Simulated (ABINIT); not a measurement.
# Beyond one shot: LiBr (P6_3mc), part 3 of 3

Wanted: G0W0 and self-consistent gaps of LiBr (P6_3mc), with the cost of the cycles.

ABINIT 10.8.3; LDA and many-body steps on it, plane waves. Known limits of the many-body steps: not at the basis limit; no spin-orbit coupling; coarse k mesh.

So far. Step 10 (evGW, cycle 1): Against G0W0 in ABINIT (3×3×2 mesh, 75 bands, screening to 106.1 eV, Godby-Needs plasmon pole), the gap moves by +0.855 eV. Step 13 (evGW, cycle 2): Against the cycle before, the gap moves by +0.072 eV.

## Step 14: Screening, 3×3×2 mesh, 75 bands, screening to 106.1 eV

This step: RPA screening on LDA, plane waves, norm-conserving pseudopotentials.

run.abi reads:

```
acell 3*1.0 Angstrom
rprim 
  4.139870978409 -0.000000000002 0.000000000000
  -2.069935489203 3.585233435693 0.000000000000
  0.000000000000 0.000000000000 6.693291490000
ntypat 2
znucl 3 35
natom 4
typat 1 1 2 2
xred 
  0.666666666667 0.333333333333 0.876875240000
  0.333333333333 0.666666666667 0.376875240000
  0.666666666667 0.333333333333 0.498122760000
  0.333333333333 0.666666666667 0.998122760000
pp_dirpath "pseudos"
pseudos "Li.upf, Br.upf"
ecut 33
ngkpt 3 3 2
nshiftk 1
shiftk 0 0 0
kptopt 1
chksymbreak 0
istwfk *1
occopt 1
irdwfk 1
optdriver 3
nband 75
ecuteps 3.9
inclvkb 2
awtr 1
symchi 1
gwcalctyp 10
mbpt_sciss 3.528 eV
nqptdm 1
qptdm 
  0 0 0
indata_prefix "in"
outdata_prefix "out"
tmpdata_prefix "tmp"
```

Command:

```
OMP_NUM_THREADS=1 mpirun -n 4 abinit run.abi > log
```

Numbers of over 12 decimals in the logs are rounded to 6 here.

The program printed:

```text
.Version 10.8.3 of ABINIT. v10.8.2 released Aug 2026.

 Symmetries : space group P6_3 m c (#186); Bravais hP (primitive hexag.)
[... echo of the input left out ...]
== DATASET  1 ==================================================================
-   mpi_nproc: 4, omp_nthreads: 1 (-1 if OMP is not activated)

--- !DatasetInfo
iteration_state: {dtset: 1, }
dimensions: {natom: 4, nkpt: 6, mband: 75, nsppol: 1, nspinor: 1, nspden: 1, mpw: 6102, }
cutoff_energies: {ecut:  33.0, pawecutdg:  -1.0, }
[...]
[... chi0 elements left out ...]
 For q-point:  0.000010 0.000020 0.000030
  dielectric constant =   2.3234
  dielectric constant without local fields =   2.6647

  Average fulfillment of the sum rule on Im[epsilon] for q-point    1 :     81.63  [%]
[... wings left out ...]
== END DATASET(S) ==============================================================
================================================================================

 -outvars: echo values of variables after computation  --------
           etotal      0.0000000000E+00
            nband          75
             nkpt           6
          spgroup         186
 [... the other variables as echoed above ...]

 Calculation completed.
```

Run time: 8.9 s. Hardware: 4 MPI ranks of Intel Xeon Platinum 8259CL at 2.50GHz (Skylake/Cascade Lake), shared host; peak memory 0.67 GiB.

This step gave:

| Item | Value |
| --- | --- |
| ε∞ with local fields, on this mesh, along the program's q direction | 2.323 |
| the same without local fields | 2.665 |
| plasma frequency | 16.66 eV |
| plane waves in the screening matrix | 251 |

This screening uses the functional's bands under a rigid shift, the mean opening of the cycle before.

## Step 15: Screening, 3×3×2 mesh, 75 bands, screening to 106.1 eV

This step: RPA screening on LDA from quasiparticle energies, plane waves, norm-conserving pseudopotentials.

run.abi: that of step 14 with these lines changed.

```diff
@@ -31,7 +31,11 @@
 symchi 1
+irdqps 1
 gwcalctyp 10
-mbpt_sciss 3.528 eV
-nqptdm 1
+nqptdm 5
 qptdm 
-  0 0 0
+  0.3333333333 0.0000000000 0.0000000000
+  0.3333333333 0.3333333333 0.0000000000
+  0.0000000000 0.0000000000 0.5000000000
+  0.3333333333 0.0000000000 0.5000000000
+  0.3333333333 0.3333333333 0.5000000000
 indata_prefix "in"
```

mrgscr.stdin reads:

```
2
merged
q0_SCR
out_SCR
1
```

Command:

```
OMP_NUM_THREADS=1 mpirun -n 4 abinit run.abi > log; mrgscr < mrgscr.stdin
```

The program printed:

```text
.Version 10.8.3 of ABINIT. v10.8.2 released Aug 2026.

 Symmetries : space group P6_3 m c (#186); Bravais hP (primitive hexag.)
[... echo of the input left out ...]
== DATASET  1 ==================================================================
-   mpi_nproc: 4, omp_nthreads: 1 (-1 if OMP is not activated)

--- !DatasetInfo
iteration_state: {dtset: 1, }
dimensions: {natom: 4, nkpt: 6, mband: 75, nsppol: 1, nspinor: 1, nspden: 1, mpw: 6102, }
cutoff_energies: {ecut:  33.0, pawecutdg:  -1.0, }
[...]
q-point number  1        q = ( 0.333333, 0.000000, 0.000000) [r.l.u.]
--------------------------------------------------------------------------------
[... chi0 elements left out ...]
  Average fulfillment of the sum rule on Im[epsilon] for q-point    2 :     89.15  [%]

--------------------------------------------------------------------------------
  q-point number  2        q = ( 0.333333, 0.333333, 0.000000) [r.l.u.]
--------------------------------------------------------------------------------
[... chi0 elements left out ...]
  Average fulfillment of the sum rule on Im[epsilon] for q-point    3 :     84.06  [%]

 [... 3 further q-points ...]
```

Wall time 17 s (4 MPI ranks); peak memory 0.71 GiB; 69 s of CPU time.

This step gave:

| Quantity | Value |
| --- | --- |
| plasma frequency | 16.66 eV |
| plane waves in the screening matrix | 251 |

This screening reads the quasiparticle levels of the cycle before.

## Step 16: evGW, cycle 3

This step: evGW on LDA, plane waves, norm-conserving pseudopotentials.

run.abi: that of step 15 with these lines changed.

```diff
@@ -25,12 +25,10 @@
 irdwfk 1
-optdriver 3
+optdriver 4
 nband 75
-ecuteps 3.9
-inclvkb 2
-awtr 1
-symchi 1
-irdqps 1
 gwcalctyp 10
-nqptdm 5
-qptdm 
+ecutsigx 33
+symsigma 1
+nkptgw 6
+kptgw 
+  0.0000000000 0.0000000000 0.0000000000
   0.3333333333 0.0000000000 0.0000000000
@@ -40,2 +38,13 @@
   0.3333333333 0.3333333333 0.5000000000
+bdgw 
+  1 18
+  1 18
+  1 18
+  1 18
+  1 18
+  1 18
+ecuteps 3.9
+irdscr 1
+ppmodel 1
+irdqps 1
 indata_prefix "in"
```

Command:

```
OMP_NUM_THREADS=1 mpirun -n 4 abinit run.abi > log
```

The program printed:

```text
.Version 10.8.3 of ABINIT. v10.8.2 released Aug 2026.

 Symmetries : space group P6_3 m c (#186); Bravais hP (primitive hexag.)
[... echo of the input left out ...]
== DATASET  1 ==================================================================
-   mpi_nproc: 4, omp_nthreads: 1 (-1 if OMP is not activated)

--- !DatasetInfo
iteration_state: {dtset: 1, }
dimensions: {natom: 4, nkpt: 6, mband: 75, nsppol: 1, nspinor: 1, nspden: 1, mpw: 6102, }
cutoff_energies: {ecut:  33.0, pawecutdg:  -1.0, }
[...]
.  kptgw no:  4; Maximum DeltaE = (  -0.056   0.005) for band index:  3
.  kptgw no:  5; Maximum DeltaE = (  -0.033  -0.010) for band index:  3
.  kptgw no:  6; Maximum DeltaE = (  -0.036  -0.025) for band index:  3

== END DATASET(S) ==============================================================
================================================================================

 -outvars: echo values of variables after computation  --------
           etotal      0.0000000000E+00
            nband          75
             nkpt           6
          spgroup         186
 [... the other variables as echoed above ...]

 Calculation completed.
```

Wall time 99 s (4 MPI ranks); peak memory 1.5 GiB; 6.6 min of CPU time.

This step gave:

```
quasiparticle gap on the mesh                         : 7.979 eV
gap of the density functional on the mesh             : 4.634 eV
k of the valence top                                  : 0, 0, 0
k of the conduction bottom                            : 0, 0, 0
least direct quasiparticle gap on the computed points : 7.979 eV
```

Against the cycle before, the gap moves by +0.006 eV.

## Step 17: The runs together

Times are wall times on 4 MPI ranks of Intel Xeon Platinum 8259CL at 2.50GHz (Skylake/Cascade Lake), shared host, good to a factor of about two. A run's time includes the screening step that it read.

| run | mesh | bands | screening cutoff (eV) | DFT gap (eV) | gap on the mesh (eV) | direct (eV) | ε∞ used | time |
| --- | --- | --- | --- | --- | --- | --- | --- | --- |
| G0W0 | 3×3×2 | 75 | 106.1 | 4.634 | 7.046 | 7.046 | 2.81 | 34 s |
| evGW0, cycle 1 | 3×3×2 | 75 | 106.1 | 4.634 | 7.528 | 7.528 | 2.81 | 2.3 min |
| evGW0, cycle 2 | 3×3×2 | 75 | 106.1 | 4.634 | 7.391 | 7.391 | 2.81 | 2.3 min |
| evGW0, cycle 3 | 3×3×2 | 75 | 106.1 | 4.634 | 7.399 | 7.399 | 2.81 | 2.2 min |
| evGW, cycle 1 | 3×3×2 | 75 | 106.1 | 4.634 | 7.901 | 7.901 | 2.38 | 2.3 min |
| evGW, cycle 2 | 3×3×2 | 75 | 106.1 | 4.634 | 7.973 | 7.973 | 2.33 | 2.5 min |
| evGW, cycle 3 | 3×3×2 | 75 | 106.1 | 4.634 | 7.979 | 7.979 | 2.32 | 2.1 min |

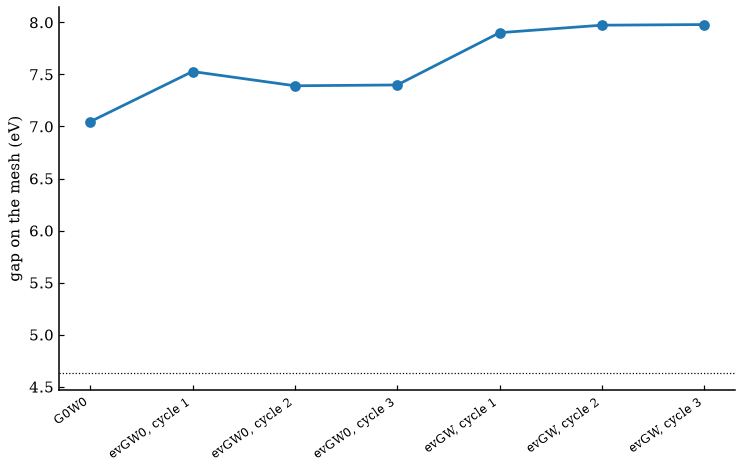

The gap through the cycles; the dotted line is the starting gap.

## Step 18: Summary of results

- G0W0: 7.046 eV
- evGW0, cycle 1: 7.528 eV
- evGW0, cycle 2: 7.391 eV
- evGW0, cycle 3: 7.399 eV
- evGW, cycle 1: 7.901 eV
- evGW, cycle 2: 7.973 eV
- evGW, cycle 3: 7.979 eV
- known limits: not at the basis limit; no spin-orbit coupling; coarse k mesh

In words: Only the bands that the input lists are updated; the others, empty or deep, keep the functional's energies or take a rigid shift. The evGW loop starts from the last levels of evGW0, so its cycles and time come on top of those. evGW0 ends at 7.40 eV, +0.35 eV from G0W0, after 3 cycles that took 5.6 min beside the first screening; the last moved the gap by 0.008 eV. evGW ends at 7.98 eV, +0.93 eV from G0W0, after 3 cycles that took 6.8 min beside the first screening; the last moved the gap by 0.006 eV. The first cycle of evGW0 takes the full correction, without the factor Z, so it overshoots the one-shot value. Bands and cutoff are finite, so the gap is not at the basis limit. The miss can reach some tenths of an eV and take either sign; the mesh is an error of its own. The 3×3×2 mesh is coarse for this cell, which bears on the long-range parts of exchange and screening. In the updated screening the q = 0 part is built from Kohn-Sham bands under a rigid shift, the other q from the quasiparticle levels. The many-body steps are scalar-relativistic: spin-orbit coupling is not in them.

[Paths, hosts, dates, memory and timing lines, banners, echoed tables and standing remarks are left out of the program output.]

[Logs are printed without paths, hosts, clocks, repeated set-up lines and the standing remarks that a program may print on its own settings, such as how far it seeks lower states.]

[Runs of the session that timed out or met a known fault of the program may be left out.]

[Hosts, paths, dates, database ids (printed as entryN), source tags and the programs' standing remarks are cut or masked in the printed files.]

[G0W0 gaps are taken among the corrected bands and points alone; a level outside them can change the order at an edge.]

[Where the unnamed code stands beside ABINIT at settings called matched, ABINIT's density can come from a denser mesh and the files from another edition; pairs whose starting gaps differed by over 0.03 eV were left out, so agreement reads better than it is.]
